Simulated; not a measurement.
# How the atoms of ZrO₂ vibrate

ZrO₂, cubic, space group Fm3̄m (No. 225). The arrows show how the atoms move in two of the vibrations at the zone centre; half a period later all arrows turn round. Modes computed with LDA by linear response, at the computed lattice constants.

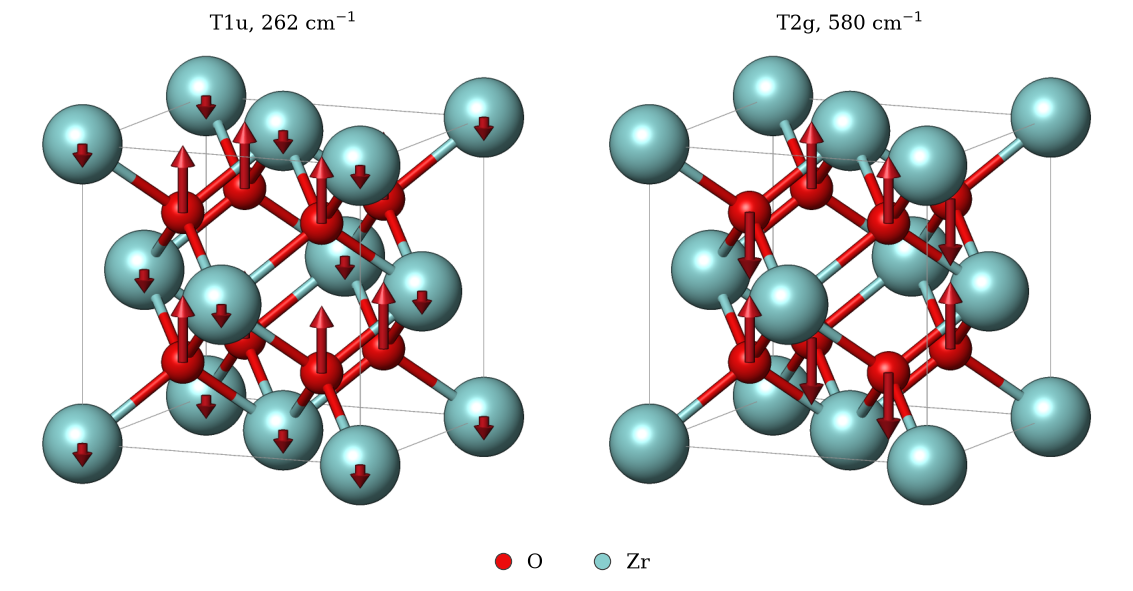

The T1u mode at 262 cm⁻¹ is threefold, so the motion can also point elsewhere; in it O has 74 % of the kinetic energy. It absorbs infrared light. The T2g mode at 580 cm⁻¹ is threefold, so the motion can also point elsewhere; in it only O atoms move. It absorbs no infrared light. For polar vibrations these are the transverse frequencies; the longitudinal partner, which the crystal's own electric field lifts, lies higher.

Pure ZrO₂ takes this form only at high temperature.

Cost of the run (DFPT phonons, LDA, ZrO2, 3 atoms, k-mesh 8×8×8, cutoff 420 eV): 23 s of wall time on 4 threads of Intel Xeon at 2.50GHz (Skylake/Cascade Lake), shared host.
